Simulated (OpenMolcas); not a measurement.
**Ir³⁺ among point charges: CASSCF and CASPT2 levels and susceptibility**

How does a field of 3 point charges split the states of Ir³⁺, and what χT follows?

The numbers are computed with OpenMolcas 26.06 (state-averaged CASSCF and CASPT2, spin-orbit coupling by RASSI with atomic mean-field integrals), except any that are marked as measured or tabulated.

## 1. The system

| Item | Value |
| --- | --- |
| Species | Ir³⁺ (iridium, Z = 77, 74 electrons) |
| Basis | ANO-RCC-VDZP [7s6p4d2f], 59 functions |
| Scalar Hamiltonian | DKH2, point nucleus |
| Inactive shells | 1s 2s 2p 3s 3p 3d 4s 4p 4d 4f 5s 5p |
| Active space | 6 electrons in 5 orbitals (5d) |
| Some configurations of this space | 5d6 |
| Orbitals | optimised for each spin and parity, averaged over all roots |

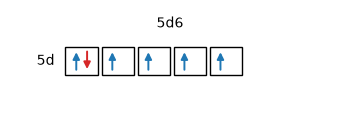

Outer shells as boxes.

The ion sits among 3 point charges of -2.5 e arranged as a planar triangle (D3h), 2.13 Å from the ion.

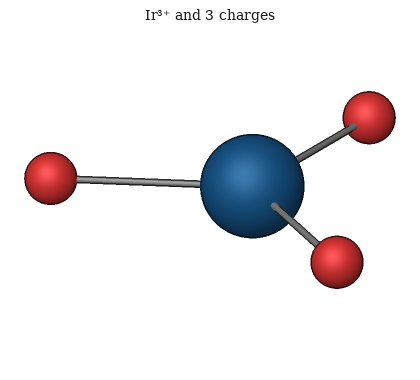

The ion and the point charges (red).

Each step is its own input file, run in one work folder so that later steps find the files of earlier ones. Labels, J, g values, rates, χT and fits are worked out afterwards by a script from the matrices that RASSI stores.

## 2. One- and two-electron integrals

Contents of a.inp:

```
&GATEWAY
Coord
1

Ir 0.0 0.0 0.0
Basis=ANO-RCC-VDZP
Group=NoSym
NoMove
AngMom=0.0 0.0 0.0
AMFI
XField
3 Angstrom 0
2.130000 0.000000 0.000000 -2.500000
-1.065000 1.844634 0.000000 -2.500000
-1.065000 -1.844634 0.000000 -2.500000
&SEWARD
```

Command:

```sh
OMP_NUM_THREADS=1 MOLCAS_MEM=1689 MOLCAS_PROJECT=a pymolcas a.inp > a.log
```

Output:

```text
Basis set label: IR.ANO-RCC...7S6P4D2F.

      Electronic valence basis set:
      ------------------
      Associated Effective Charge  77.000000 au
      Associated Actual Charge     77.000000 au
      Nuclear Model: Point charge

      Shell  nPrim  nBasis  Cartesian Spherical Contaminant
         s      24       7        X
         p      21       6        X
         d      15       4                 X
         f      11       2                 X
                  Relativistic Douglas-Kroll-Hess integrals:
                    - DKH order of Hamiltonian: 2
                    - DKH order of Properties : 0
                  Atomic mean-field integrals
```

## 3. Reference wave functions, quintets, 5 roots

Contents of a.inp:

```
&RASSCF
FileOrb=start.orb
Symmetry=1
Spin=5
nActEl=6 0 0
Inactive=34
Ras2=5
CIRoot=5 5 1
SDav=5
CIMx=300
Iter=120 100
PrWF=0.3
OrbListing=Nothing
MaxOrb=0
>>> COPY $Project.JobIph JOB001
```

start.orb holds the contracted functions of the basis, ordered by shell, or the orbitals of the step before.

Output, cut to the lines that bear on the results:

```text
[...]
      Number of active orbitals                  5
[...]
      Spin quantum number                      2.0
[...]
      Active orbitals                            5
[...]
      Number of CSFs                             5
      Number of root(s) required                 5
[...]
      Convergence after 10 iterations
[...]
      Natural orbitals and occupation numbers for root  1
      sym 1:   1.000000   1.000000   2.000000   1.000000   1.000000
      Natural orbitals and occupation numbers for root  2
      sym 1:   1.000000   1.000000   1.000000   2.000000   1.000000
      Natural orbitals and occupation numbers for root  3
      sym 1:   1.000000   2.000000   1.000000   1.000000   1.000000
::    RASSCF root number  1 Total energy: -17814.45780214
::    RASSCF root number  2 Total energy: -17814.42794650
::    RASSCF root number  3 Total energy: -17814.42794650
::    RASSCF root number  4 Total energy: -17814.36386424
::    RASSCF root number  5 Total energy: -17814.36386424
```

## 4. CASSCF: triplets, 45 roots

Contents of a.inp:

```
&RASSCF
FileOrb=start.orb
Symmetry=1
Spin=3
nActEl=6 0 0
Inactive=34
Ras2=5
CIRoot=45 45 1
SDav=45
CIMx=300
Iter=120 100
PrWF=0.3
OrbListing=Nothing
MaxOrb=0
>>> COPY $Project.JobIph JOB002
```

Command:

```sh
OMP_NUM_THREADS=1 MOLCAS_MEM=1689 MOLCAS_PROJECT=a pymolcas a.inp > a.log
```

Output, cut to the lines that bear on the results:

```text
[...]
      Number of active orbitals                  5
[...]
      Spin quantum number                      1.0
[...]
      Active orbitals                            5
[...]
      Number of CSFs                            45
      Number of root(s) required                45
[...]
      Convergence after  7 iterations
[...]
      Natural orbitals and occupation numbers for root  1
      sym 1:   0.659406   1.865112   1.408038   1.408038   0.659407
      Natural orbitals and occupation numbers for root  2
      sym 1:   0.659753   1.411430   1.857635   1.411430   0.659753
      Natural orbitals and occupation numbers for root  3
      sym 1:   0.130289   1.892387   1.049385   1.893193   1.034746
::    RASSCF root number  1 Total energy: -17814.38470360
::    RASSCF root number  2 Total energy: -17814.38440138
::    RASSCF root number  3 Total energy: -17814.38091940
[...]
::    RASSCF root number 27 Total energy: -17814.28185270
::    RASSCF root number 28 Total energy: -17814.28147504
::    RASSCF root number 29 Total energy: -17814.27083147
::    RASSCF root number 30 Total energy: -17814.27083147
```

## 5. CASSCF: singlets, 50 roots

Contents of a.inp:

```
&RASSCF
FileOrb=start.orb
Symmetry=1
Spin=1
nActEl=6 0 0
Inactive=34
Ras2=5
CIRoot=50 50 1
SDav=50
CIMx=300
Iter=120 100
PrWF=0.3
OrbListing=Nothing
MaxOrb=0
>>> COPY $Project.JobIph JOB003
```

Command:

```sh
OMP_NUM_THREADS=1 MOLCAS_MEM=1689 MOLCAS_PROJECT=a pymolcas a.inp > a.log
```

Output, cut to the lines that bear on the results:

```text
[...]
      Number of active orbitals                  5
[...]
      Spin quantum number                      0.0
[...]
      Active orbitals                            5
[...]
      Number of CSFs                            50
      Number of root(s) required                50
[...]
      Convergence after  7 iterations
[...]
      Natural orbitals and occupation numbers for root  1
      sym 1:   1.499786   0.550316   1.899796   1.499786   0.550316
      Natural orbitals and occupation numbers for root  2
      sym 1:   1.848408   0.141678   1.064079   1.850103   1.095733
      Natural orbitals and occupation numbers for root  3
      sym 1:   1.850103   1.065056   1.094787   1.848408   0.141647
::    RASSCF root number  1 Total energy: -17814.33999932
::    RASSCF root number  2 Total energy: -17814.33795115
::    RASSCF root number  3 Total energy: -17814.33795115
[...]
::    RASSCF root number 27 Total energy: -17814.26784784
::    RASSCF root number 28 Total energy: -17814.25892100
::    RASSCF root number 29 Total energy: -17814.25882676
::    RASSCF root number 30 Total energy: -17814.22487364
```

## 6. RASSI: spin-orbit coupling between the states

Contents of a.inp:

```
&RASSI
NrOfJobIphs=3 5 45 50
1 2 3 4 5
1 2 3 4 5 6 7 8 9 10 11 12 13 14 15 16 17 18 19 20 21 22 23 24 25 26 27
28 29 30 31 32 33 34 35 36 37 38 39 40 41 42 43 44 45
1 2 3 4 5 6 7 8 9 10 11 12 13 14 15 16 17 18 19 20 21 22 23 24 25 26 27
28 29 30 31 32 33 34 35 36 37 38 39 40 41 42 43 44 45 46 47 48 49 50
IphNames
JOB001
JOB002
JOB003
EJob
SpinOrbit
DIPRint=1.0
SOCoupling=1000.0
Subsets=2
Property=9
'ANGMOM' 1 'ANGMOM' 2 'ANGMOM' 3 'MLTPL  1' 1 'MLTPL  1' 2 'MLTPL  1' 3
'AMFI' 1 'AMFI' 2 'AMFI' 3
SOProperty=3
'ANGMOM' 1 'ANGMOM' 2 'ANGMOM' 3
```

Command:

```sh
OMP_NUM_THREADS=1 MOLCAS_MEM=1689 MOLCAS_PROJECT=a pymolcas a.inp > a.log
```

Output, cut to the lines that bear on the results:

```text
SPIN-FREE ENERGIES:
  (Shifted by EMIN (a.u.) =     -17814.4578021444)
 SF State       Relative EMIN(au)   Rel lowest level(eV)    D:o, cm**(-1)      L_eff
     1             0.0000000000        0.0000000000              0.0000         1.9
     2             0.0298556408        0.8124133725           6552.5558         2.0
     3             0.0298556415        0.8124133928           6552.5559         2.0
     6             0.0730985446        1.9891127313          16043.2761         4.2
     7             0.0734007638        1.9973365353          16109.6056         4.2
     8             0.0768827476        2.0920861398          16873.8127         3.5
     9             0.0768827493        2.0920861865          16873.8131         3.5
    10             0.0793183802        2.1583630799          17408.3723         3.2
    11             0.0793183802        2.1583630799          17408.3723         3.2
    12             0.0875221413        2.3815987919          19208.8897         4.7
[...]
Eigenvalues of complex Hamiltonian:
   -----------------------------------
  (Shifted by EMIN (a.u.) =     -17814.4578021444)
 SO State       Relative EMIN(au)   Rel lowest level(eV)    D:o, cm**(-1)     J-value
     1            -0.0274052326        0.0000000000              0.0000         3.6
     2            -0.0242728548        0.0852363437            687.4775         3.5
     3            -0.0242728545        0.0852363494            687.4775         3.5
     4            -0.0170976698        0.2804830732           2262.2486         3.1
     5            -0.0170976697        0.2804830760           2262.2486         3.1
     6             0.0026620059        0.8181712413           6598.9961         2.5
     7             0.0026666645        0.8182980083           6600.0185         2.5
     8             0.0038023596        0.8492018441           6849.2748         2.0
     9             0.0038023597        0.8492018478           6849.2748         2.0
    10             0.0158544945        1.1771571441           9494.4127         2.4
    11             0.0158544949        1.1771571551           9494.4128         2.4
[...]
```

Time for these steps: 24 s (1 thread of Arm Neoverse V2, shared host).

Spin-free states, with their symmetry labels:

```tsv
state	degeneracy	E (cm-1)	free-ion L (%)
5A1	1	0	D (100)
5E	2	6553	D (100)
3A2	1	16043	H (49)
3A1	1	16110	H (49)
3E	2	16874	G (39)
3E	2	17408	G (37)
3E	2	19209	H (72)
5E	2	20617	D (100)
3E	2	22568	H (100)
3E	2	22600	H (47)
3A2	1	23228	F (62)
3A1	1	23709	G (74)
3E	2	25061	P (50)
1A1	1	25855	G (54)
3E	2	26155	P (40)
1E	2	26304	D (47)
1A2	1	26505	I (100)
1A1	1	26518	I (99)
3A2	1	27427	F (81)
3A1	1	27513	F (81)
1A2	1	27878	F (54)
1A1	1	27888	F (54)
1E	2	27901	G (58)
3A2	1	28517	H (80)
```

With spin-orbit coupling:

```
E (cm-1)  Degeneracy  Label  2S+1                g
     0.0           1     A1     5                 
   687.5           2      E     5   0.00 0.00 3.56
    2262           2      E     5   0.00 0.00 7.28
    6599           1     A1     5                 
    6600           1     A2     5                 
    6849           2      E     5   0.00 0.00 5.89
    9494           2      E     5   0.00 0.00 2.30
   11068           1     A1     5                 
   11142           1     A2     5                 
   12391           2      E     5   0.00 0.00 5.39
   14411           1     A1     3                 
   15314           2      E     3   0.00 0.00 3.30
   15786           2      E     3   0.00 0.00 1.09
   17092           1     A2     3                 
   17376           2      E     5  0.00 0.00 10.96
   17383           1     A2     3                 
   17387           1     A1     3                 
   19648           2      E     3   0.00 0.00 4.46
   19721           1     A1     3                 
   19806           1     A2     3                 
   19856           2      E     3   0.00 0.00 8.93
   21967           2      E     3   0.00 0.00 2.54
   22049           2      E     3  0.00 0.00 11.25
   22578           2      E     3   0.00 0.00 4.28
```

The table of states holds 24 of 67 computed; the rest, higher up, is left out. Labels of spin-orbit levels are those of the rotation subgroup (D3 for D3h). Principal g values are given for doublets only; a zero marks a field direction without first-order Zeeman splitting.

Powder χT (cm³ K/mol): 0.02 at 2 K, 0.05 at 5 K, 0.09 at 10 K, 0.18 at 20 K, 0.45 at 50 K, 0.90 at 100 K, 1.35 at 150 K, 1.78 at 200 K, 2.17 at 250 K, 2.49 at 300 K.

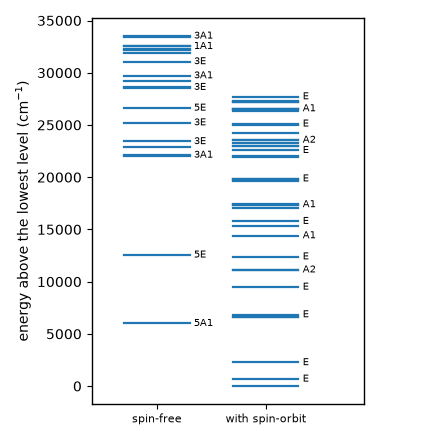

The states in the field without (left) and with (right) spin-orbit coupling.

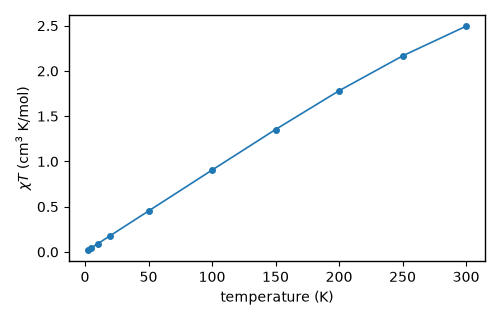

χT against temperature.

Orbitals of the lowest block (energies include the constant potential of the surroundings):

```tsv
shell	space	energy (hartree)	mean occupation	⟨r²⟩ (bohr²)
1s	inactive	-2805.5736	2.000	0.000388
2s	inactive	-496.0257	2.000	0.00633
2p	inactive	-432.8933	6.000	0.00529
3s	inactive	-117.9390	2.000	0.0413
3p	inactive	-99.0338	6.000	0.0421
3d	inactive	-77.2139	10.000	0.0352
4s	inactive	-25.9198	2.000	0.203
4p	inactive	-19.5738	6.000	0.229
4d	inactive	-11.4267	10.000	0.264
4f	inactive	-2.3657	14.000	0.342
5s	inactive	-3.5599	2.000	1.10
5p	inactive	-1.7911	6.000	1.44
5d	RAS2		6.000	2.93
```

## 7. CASPT2: IPEA 0.25, imaginary shift 0.1 (closed shells correlated: 4f 5s 5p)

Contents of a.inp:

```
>>> COPY JOB001 $Project.JobIph
&CASPT2
Multistate=5 1 2 3 4 5
NoMult
Frozen=23
IPEA=0.25
Imaginary=0.1
MaxIter=60
WThr=0.0 0.3 0.05
PrWF=0.5
NoMix
>>> COPY JOB002 $Project.JobIph
&CASPT2
Multistate=45 1 2 3 4 5 6 7 8 9 10 11 12 13 14 15 16 17 18 19 20 21 22
23 24 25 26 27 28 29 30 31 32 33 34 35 36 37 38 39 40 41 42 43 44 45
NoMult
Frozen=23
IPEA=0.25
Imaginary=0.1
MaxIter=60
WThr=0.0 0.3 0.05
PrWF=0.5
NoMix
>>> COPY JOB003 $Project.JobIph
&CASPT2
Multistate=50 1 2 3 4 5 6 7 8 9 10 11 12 13 14 15 16 17 18 19 20 21 22
23 24 25 26 27 28 29 30 31 32 33 34 35 36 37 38 39 40 41 42 43 44 45 46
47 48 49 50
NoMult
Frozen=23
IPEA=0.25
Imaginary=0.1
MaxIter=60
WThr=0.0 0.3 0.05
PrWF=0.5
NoMix
```

Output, cut to the lines that bear on the results:

```text
[...]
      Active orbitals                            5
[...]
      E2 (Variational):          -0.2867562725
      Total energy:          -17814.7445584169
[...]
::    CASPT2 Root  1     Total energy: -17814.74455842
::    CASPT2 Root  2     Total energy: -17814.70999627
[...]
::    CASPT2 Root 27     Total energy: -17814.56162844
::    CASPT2 Root 28     Total energy: -17814.55360639
::    CASPT2 Root 29     Total energy: -17814.55381937
::    CASPT2 Root 30     Total energy: -17814.52386626
```

This run took 21 s in all on 1 thread of Arm Neoverse V2, shared host.

SS-CASPT2: lowest energy less the reference's lowest, -0.2868 hartree; reference weights 0.929 to 0.945.

Spin-free states, with their symmetry labels:

```tsv
state	degeneracy	E (cm-1)	free-ion L (%)
5A1	1	0	D (100)
5E	2	7585	D (100)
3A2	1	14599	H (49)
3A1	1	14611	H (49)
3E	2	15248	G (37)
3E	2	16581	G (39)
3E	2	18326	H (72)
3A2	1	20808	F (62)
3E	2	21035	H (47)
3A1	1	22006	G (74)
5E	2	22045	D (100)
1A1	1	23003	G (54)
3E	2	23041	H (100)
3E	2	24092	P (50)
1E	2	24332	D (47)
1A1	1	24417	F (54)
1A2	1	24427	F (54)
3E	2	25080	P (40)
1A2	1	25105	I (100)
1A1	1	25196	I (99)
1E	2	25666	G (58)
3A2	1	26377	F (81)
3A1	1	26390	F (81)
3A2	1	28060	H (80)
```

With spin-orbit coupling:

```tsv
E (cm-1)	Degeneracy	Label	2S+1	g
0	1	A1	5	
920	2	E	5	0.00 0.00 3.57
2680	2	E	5	0.00 0.00 7.35
7270	2	E	5	0.00 0.00 5.60
7680	1	A1	5	
7680	1	A2	5	
10300	2	E	5	0.00 0.00 2.19
11470	1	A1	5	
12240	1	A2	5	
13320	2	E	5	0.00 0.00 5.08
13370	1	A1	3	
14930	2	E	3	0.00 0.00 3.35
15500	1	A2	3	
15680	2	E	3	0.00 0.00 1.54
16610	1	A2	3	
16640	1	A1	3	
18180	2	E	3	0.00 0.00 10.04
19180	1	A1	3	
19250	1	A2	3	
19360	2	E	3	0.00 0.00 9.39
19510	2	E	3	0.00 0.00 4.27
21240	2	E	3	0.00 0.00 3.14
21720	2	E	3	0.00 0.00 4.30
21920	2	E	3	0.00 0.00 11.38
```

Powder χT (cm³ K/mol): 0.01 at 2 K, 0.03 at 5 K, 0.06 at 10 K, 0.13 at 20 K, 0.32 at 50 K, 0.64 at 100 K, 0.96 at 150 K, 1.28 at 200 K, 1.59 at 250 K, 1.88 at 300 K.

## 8. The methods side by side

A. CASSCF
B. SS-CASPT2, IPEA 0.25, imaginary shift 0.1 (closed shells correlated: 4f 5s 5p)

```tsv
method	ground state	first state of that spin (cm-1)	first gap with spin-orbit (cm-1)	χT at 300 K
A	5A1	5E 6553	687.5	2.49
B	5A1	5E 7585	917.6	1.88
```

## 9. Results

| quantity | value |
| --- | --- |
| method | SS-CASPT2, IPEA 0.25, imaginary shift 0.1 (closed shells correlated: 4f 5s 5p) |
| spin-free ground state | 5A1, 1-fold in its orbital part |
| first state of the same spin within the active space | 5E at 7590 cm⁻¹ |
| lowest level | 1-fold A1 |
| next level | 917.6 cm⁻¹ |
| χT at 300 K | 1.88 cm³ K/mol |
| effective moment at 300 K | 3.87 μB |

Cost by method:

```tsv
method	time of its own steps	time with the reference
A. CASSCF	24 s	24 s
B. SS-CASPT2, IPEA 0.25, imaginary shift 0.1, +4f 5s 5p	21 s	45 s
```

Times are of one thread on a shared host.

In words: The spin-free ground state (5A1) comes to 100 % from free-ion D terms and keeps the highest spin of the shell. χT at 300 K is 1.88, against 3.01 cm³ K/mol for the spin alone, so spin-orbit coupling lowers it. An active space of the d shell alone favours high spin; real ions in strong fields can be low spin. CASPT2 does not keep the components of a term degenerate, and the means are used. The field of point charges can differ much from that of real complexes. With metal d orbitals alone active, the gaps between spin states are rough; where two lie within a few thousand cm-1, their order is open. Point charges carry no covalency, so the field is a model and not that of real ligands.
